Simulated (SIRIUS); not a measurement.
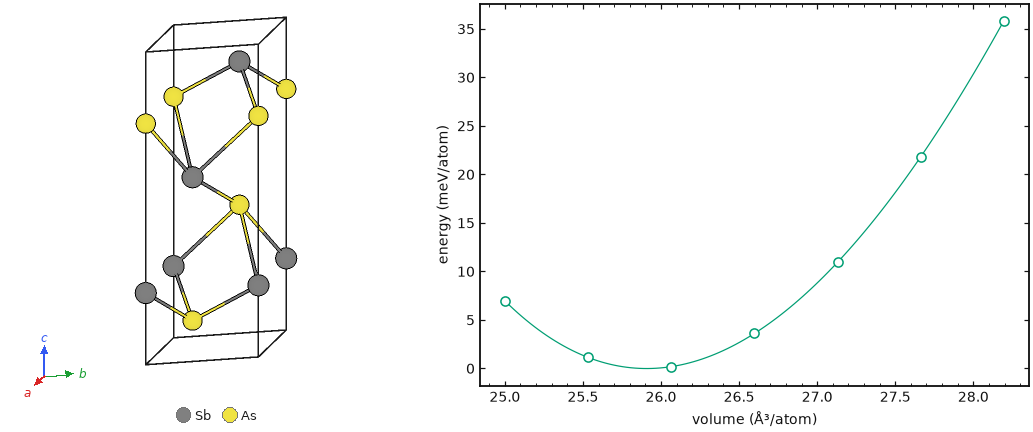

Plotted: energy against volume for SbAs, space group R3m (No. 160). The conventional cell is drawn beside the plot.

Starting cell:
```
CELL_PARAMETERS angstrom
2.03271 1.17359 3.71659
-2.03271 1.17359 3.71659
0.00000 -2.34718 3.71659
ATOMIC_POSITIONS crystal
Sb 0.77090 0.77090 0.77090
As 0.22910 0.22910 0.22910
```

Calculation (SIRIUS 7.12.0): plane-wave DFT, no spin polarisation; energies at scaled volumes of the given cell, shape and fractions fixed, counted from the fit's minimum, third-order Birch-Murnaghan fit. Level: PBEsol.

- k mesh: 8×8×8
- occupations: Fermi–Dirac
- smearing width: 0.05 eV
- potentials: dojo sr pbesol 0.4.1 standard
- wave cutoff: 1152 eV
- density cutoff: 4606 eV

From this curve and the settings, what does the calculation give for the pressure at the same points?

The pressure falls from 2.52 GPa at volume 25.00 Å³/atom to −4.66 GPa at 28.19 Å³/atom, and changes sign near 25.91 Å³/atom.

```tsv
volume (Å³/atom)	pressure (GPa)
25.00	2.52
25.53	0.98
26.07	-0.40
26.60	-1.65
27.13	-2.76
27.66	-3.76
28.19	-4.66
```

Note: shape and atomic fractions are frozen while scaling, which makes layered, chain and framework solids too stiff.

The PBEsol equation of state behind this (2 atoms in its input) took 4.3 min of wall time on 4 threads of AMD EPYC 9R45 (Zen 5). The host was shared with other jobs, which can slow a run.
